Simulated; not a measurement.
# How RbCl absorbs and reflects light

Aim: the dielectric function of RbCl, and the optical constants that follow from it. The cell comes from an older database entry, whose edges can differ from later determinations, mostly by under a per cent.

Main program and level: unnamed code; DFT, PBE, plane-wave PAW, default files, scalar-relativistic, independent-particle optical response without local fields.

The database entry behind the starting cell differs from later determinations by our own check (about 0.5 % short), so it need not match the best structure at ambient conditions.

## 1. The starting structure

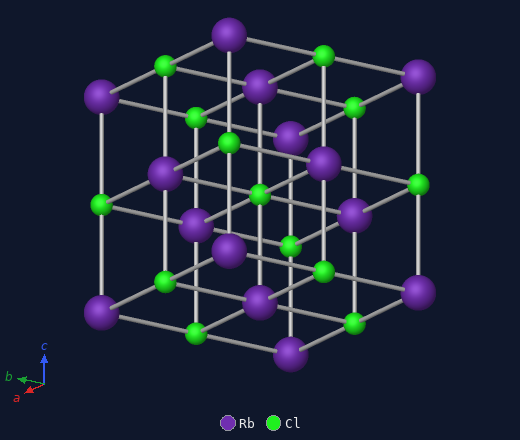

The starting structure, seen from a free direction (rubidium purple, chlorine green). This picture shows the conventional cell, with its axes. Some periodic images of atoms are drawn too.

Coordinates:

```cif
data_structure
_symmetry_space_group_name_H-M 'P 1'
_symmetry_Int_Tables_number 1
_cell_length_a 4.6301
_cell_length_b 4.6301
_cell_length_c 4.6301
_cell_angle_alpha 60.000
_cell_angle_beta 60.000
_cell_angle_gamma 60.000
_cell_volume 70.19
loop_
_atom_site_label
_atom_site_type_symbol
_atom_site_fract_x
_atom_site_fract_y
_atom_site_fract_z
_atom_site_occupancy
Rb1 Rb 0.00000 0.00000 0.00000 1
Cl2 Cl 0.50000 0.50000 0.50000 1
```

## 2. Ground state and bands

The self-consistent density comes first; it also tells whether there is a gap, which decides the occupations and the need for a Drude term.

This step: DFT, PBE, plane-wave PAW, default files, scalar-relativistic, ground state.

File input.yaml:

```yaml
crystal:
  lattice:
    - [0.0, 3.274, 3.274]
    - [3.274, 0.0, 3.274]
    - [3.274, 3.274, 0.0]
  atoms:
    - { symbol: Rb, position: [0.0, 0.0, 0.0] }
    - { symbol: Cl, position: [0.5, 0.5, 0.5] }
kpoints:
  mp_grid: { grid: [6, 6, 6] }
  band_path:
    path:
      - [[0.0, 0.0, 0.0], [0.5, 0.0, 0.5], [0.5, 0.25, 0.75], [0.375, 0.375, 0.75], [0.0, 0.0, 0.0], [0.5, 0.5, 0.5], [0.625, 0.25, 0.625], [0.5, 0.25, 0.75], [0.5, 0.5, 0.5], [0.375, 0.375, 0.75]]
      - [[0.625, 0.25, 0.625], [0.5, 0.0, 0.5]]
    npoints: 6
scf:
  occupations: { method: fermi_dirac, width: 0.05 }
  n_extra_bands: 6
hamiltonian:
  xc: pbe
  pseudopotentials: { kind: paw }
output:
  forces: true
  stress: true
  populations: true
  write_bands: true
  write_density: true
  write_potential: true
  elf: true
  volumetric_format: npy
```

Run with:

```sh
> dft run input.yaml --threads 4 --pin off --max-ram 8192MiB --backend cpu --events-out ev --progress --plain --runs-dir out
```

Numbers of over 12 decimals in the logs are rounded to 6 here.

Log:

```text
scf.n_extra_bands = 6 over 8 filled bands (N_el = 16.0): the run solves 14 bands
Engine: dft, x86_64-unknown-linux-gnu
Pseudopotentials: kind: paw
Pseudopotential: Rb, paw, valence charge 9, recommended cutoff 420 eV (normal), Rb.paw
Pseudopotential: Cl, paw, valence charge 7, recommended cutoff 420 eV (normal), Cl.paw
Functional definition: PBE
  parameter kappa = 0.804
  parameter beta = 0.066725
  exchange = pbe_x(kappa = kappa, mu = beta*pi^2/3)
  correlation = pbe_c(beta = beta)
Crystal: 2 atoms, lattice volume = 70.189 Å³
Basis set: ecut = 420 eV, 1363 PW (Γ), exchange–correlation on 64×64×64 points (8 copies of the dense FFT grid, shifted against one another)
Bands: 14, of which v1, the nominal top of the filled ones, is band 8 counted from 1 (7 counted from 0)
Symmetry: 48 space group operations
Space group: Fm-3m (ITA 225), of the structure as read, at distance tolerance 4.1e-5 Å
k-points: 16 of 216
Non-local potential: Rb, projectors of the file, l = 0: 3, l = 1: 2, l = 2: 2
Non-local potential: Cl, projectors of the file, l = 0: 2, l = 1: 2, l = 2: 2
PAW form: soft (Blöchl's): semilocal exchange-correlation on the pseudo side does not see the compensation charge
PAW one-centre angular grid: Rb, 110 points (default); XC on 64 Gauss nodes
PAW one-centre angular grid: Cl, 110 points (default); XC on 64 Gauss nodes
Initial density: superposition of atomic densities (neutral atoms: chi_scale 0, normalization atom), corrected by the library's trained network
Initial wavefunctions: pseudopotential atomic-orbital guess
Functional: x = pbe(κ = 0.804, μ = 0.219515), c = pbe(β = 0.066725)
SCF iter   1: F=—  HF=-4350.748113 eV  |F-HF|=—  |Δ(HF+E_count)|=         —  Δρ=2.91e-4  dr2=9.45e-5  ethr=1.77e-3  ⟨swp⟩=8.9  Hψ=1574  notcnv=0
preconditioner: auto → none  [insulator: Δε(μ)=5.044 eV  Ē_g=14.546 eV  σ=0.050 eV  W_gap=1.00  n_scr=14 (ndim 8)  ℏωp=16.6 eV  f_vac=0.096  D(μ)=0.00/eV (n_scr^D=0)  ε∞_Penn≈2.3]
SCF iter   2: F=—  HF=-4350.748417 eV  |F-HF|=—  |Δ(HF+E_count)|=   3.04e-4  Δρ=1.27e-4  dr2=8.34e-6  ethr=5.91e-7  ⟨swp⟩=3.7  Hψ=612  notcnv=0
SCF iter   3: F=—  HF=-4350.748422 eV  |F-HF|=—  |Δ(HF+E_count)|=   5.45e-6  Δρ=5.30e-5  dr2=1.09e-6  ethr=5.21e-8  ⟨swp⟩=2.1  Hψ=257  notcnv=0
iter 4 did not close the SCF: its close was put off for the readings that it lacked (scf_convergence_deferred on its scf_iter line)
SCF iter   4: F=-4350.748427 eV  HF=-4350.748427 eV  |F-HF|=2.19e-7  |Δ(HF+E_count)|=   4.90e-6  Δρ=1.04e-5  dr2=7.17e-8  ethr=6.79e-9  ⟨swp⟩=2.1  Hψ=306  notcnv=0
iter 5 did not close the SCF: its close was put off for the readings that it lacked (scf_convergence_deferred on its scf_iter line)
SCF iter   5: F=-4350.748427 eV  HF=-4350.748427 eV  |F-HF|=2.73e-9  |Δ(HF+E_count)|=   2.45e-7  Δρ=1.61e-6  dr2=1.87e-9  ethr=4.48e-10  ⟨swp⟩=2.0  Hψ=313  notcnv=0
SCF iter   6: F=-4350.748427 eV  HF=-4350.748427 eV  |F-HF|=8.37e-11  |Δ(HF+E_count)|=   3.69e-9  Δρ=4.00e-7  dr2=1.20e-10  ethr=1.17e-11  ⟨swp⟩=9.8  Hψ=1500  notcnv=0
SCF 1 converged in 6 iterations: F = -4350.748427 eV  dr2 = 1.20e-10
  greatest PAW one-centre occupation: 0.973 electrons in one spin orbital (limit 2), on the Rb atom at site 0 (counted from 0), in its partial waves of l = 0
NSCF: frozen V_eff on 62 k-points
SCF converged after 6 iterations
Free energy (F): -4350.748427 eV
Harris-Foulkes:  -4350.748427 eV  (|F-HF|=8.37e-11)
Internal energy: -4350.748427 eV  (E = F + TS)
E sigma→0 (E₀):  -4350.748427 eV
Fermi energy:    3.704922 eV
--- Per-component energies (eV) ---
  E_band       = -104.104550
  E_kinetic    = 355.262116
  E_local      = -803.388714  (includes V_loc(G=0)·N_el)
  E_nonlocal   = 201.649831
  E_hartree    = 218.439120
  E_xc         = -239.022293
  E_vxc        = -260.610772  (∫ρ·V_xc dr)
  E_paw        = -3277.349760  (= ΣΔE_a)
  E_vpaw       = -33.895249  (= ΣTr[D̂ρ^β])
  E_aug_tail   = 0.000089  (compensation charges beyond the density's cutoff)
  E_ewald      = -806.338818
  E_smearing   = -0.000000  (= −TS)
  E_closure    = -0.000000  (closes the sum)
  Σ components = -4350.748427   (vs F -4350.748427, Δ=0.00e0)
--- Forces (eV/Å), atoms counted from 1 ---
  atom   1  Rb    -0.00000000     0.00000000     0.00000000
  atom   2  Cl     0.00000000    -0.00000000     0.00000000
  max |Σ_I F_I| component: 1.58e-29 eV/Å
--- Stress (GPa, compression-positive) ---
        1.150438       0.000000      -0.000000
       -0.000000       1.150438       0.000000
       -0.000000      -0.000000       1.150438
  P = ⅓ Tr σ = 1.1504 GPa (11.504 kbar)
--- Band table (eV; the first three rows and the last of 16) ---
  k-point 0: bands = [... 4 lower, -6.8293, 1.1031, 1.1031, 1.1031, 6.1533, 9.0976, 9.0976, 9.0976, ... 2 higher]
  k-point 1: bands = [... 4 lower, -6.8216, 0.8411, 1.0106, 1.0106, 6.7832, 8.9295, 9.4459, 9.4459, ... 2 higher]
  k-point 2: bands = [... 4 lower, -6.8065, 0.4082, 0.8360, 0.8360, 8.1305, 8.9403, 10.4114, 10.4114, ... 2 higher]
  k-point 15: bands = [... 4 lower, -6.8460, 0.7353, 0.8212, 0.9268, 8.0089, 9.7016, 9.9823, 11.0057, ... 2 higher]
--- Löwdin populations: 2 sites ---
  site symbol       q [e]
     0     Rb      8.2194
     1     Cl      7.7230
  spilling = 0.003601 (of n_electrons = 16.000000)
```

The job ended after 1.9 s (4 threads of AMD EPYC 9B14 (Zen 4), shared host; peak memory 0.39 GiB; 2.8 s of CPU time).

Read-outs, printed or worked out from the files:

| Item | Value |
| --- | --- |
| free energy | -4350.7484 eV |
| Fermi energy | 3.705 eV |
| gap by band count | 5.050 eV |
| electrons | 16 |
| symmetry operations | 48 |
| pressure | 1.150 GPa |
| gap on the k-mesh | 5.050 eV |
| volume | 70.19 Å³ |
| gap on the path | 5.050 eV |
| least direct gap on the path | 5.050 eV |

There is a gap, 5.05 eV on the path, so no carriers' term is needed. The cell is left with a pressure of 1.2 GPa, as it stands unrelaxed at this level.

Electronic bands along the path, in eV, zero at the Fermi level; v1 is the highest filled band, c1 the lowest empty one:

| point | v4 | v3 | v2 | v1 | c1 | c2 | c3 | c4 |
| --- | --- | --- | --- | --- | --- | --- | --- | --- |
| Γ | -10.53 | -2.60 | -2.60 | -2.60 | 2.45 | 5.39 | 5.39 | 5.39 |
| X | -10.64 | -2.92 | -2.70 | -2.70 | 3.59 | 5.53 | 7.20 | 7.47 |
| W | -10.52 | -3.06 | -2.84 | -2.84 | 5.09 | 5.09 | 6.80 | 6.83 |
| K | -10.59 | -3.01 | -2.88 | -2.83 | 4.35 | 6.16 | 6.54 | 7.21 |
| Γ | -10.53 | -2.60 | -2.60 | -2.60 | 2.45 | 5.39 | 5.39 | 5.39 |
| L | -10.50 | -3.48 | -2.95 | -2.95 | 5.19 | 5.43 | 7.61 | 7.61 |
| U | -10.59 | -3.01 | -2.88 | -2.83 | 4.35 | 6.16 | 6.54 | 7.21 |
| W | -10.52 | -3.06 | -2.84 | -2.84 | 5.09 | 5.09 | 6.80 | 6.83 |
| L | -10.50 | -3.48 | -2.95 | -2.95 | 5.19 | 5.43 | 7.61 | 7.61 |
| K | -10.59 | -3.01 | -2.88 | -2.83 | 4.35 | 6.16 | 6.54 | 7.21 |
| jump to U | -10.59 | -3.01 | -2.88 | -2.83 | 4.35 | 6.16 | 6.54 | 7.21 |
| X | -10.64 | -2.92 | -2.70 | -2.70 | 3.59 | 5.53 | 7.20 | 7.47 |

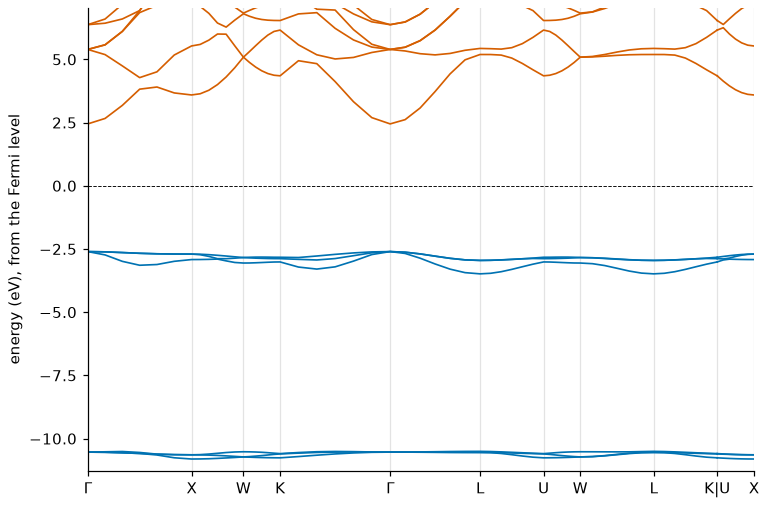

Electronic bands along the path; lines of filled and empty bands in two colours.

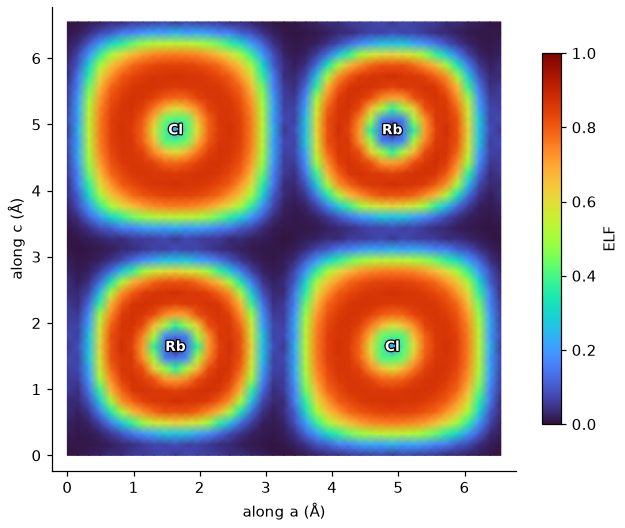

ELF in the ac plane of the conventional cell at fractional y = 0.000, with atoms of Rb and Cl within 0.2 Å of it. It is the smooth field of the valence electrons, not physical close to the nuclei. The map starts off the cell's origin, so that atoms lie inside it.

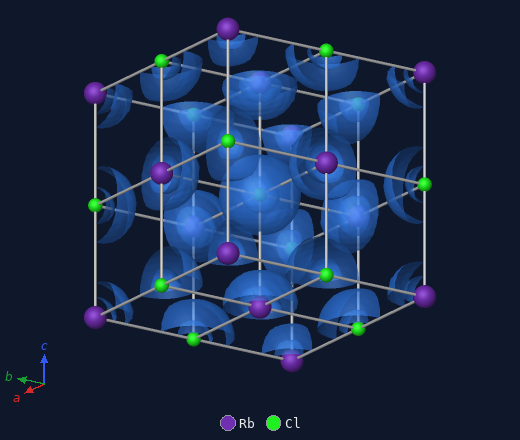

Surface of ELF = 0.8.

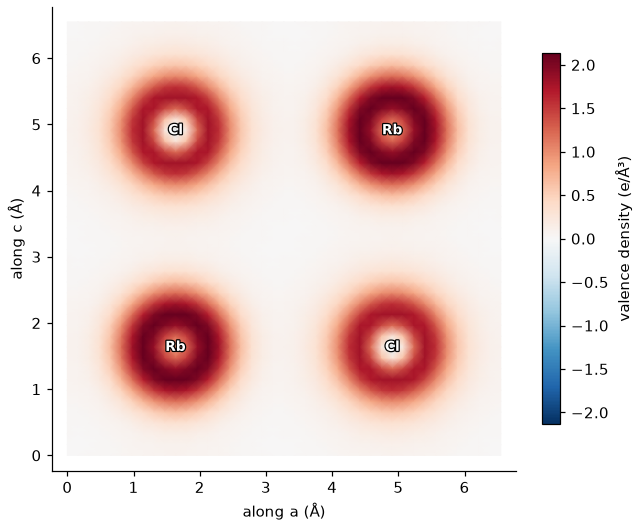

Valence density in the ac plane of the conventional cell at fractional y = 0.000, with atoms of Rb and Cl within 0.2 Å of it. It is the smooth field of the valence electrons, not physical close to the nuclei. The map starts off the cell's origin, so that atoms lie inside it.

[end of part 1 of 2]

[Logs are printed without paths, hosts, clocks, repeated set-up lines and the standing remarks that a program may print on its own settings, such as how far it seeks lower states.]

[Hosts, paths, dates, database ids (printed as entryN), source tags and the programs' standing remarks are cut or masked in the printed files.]
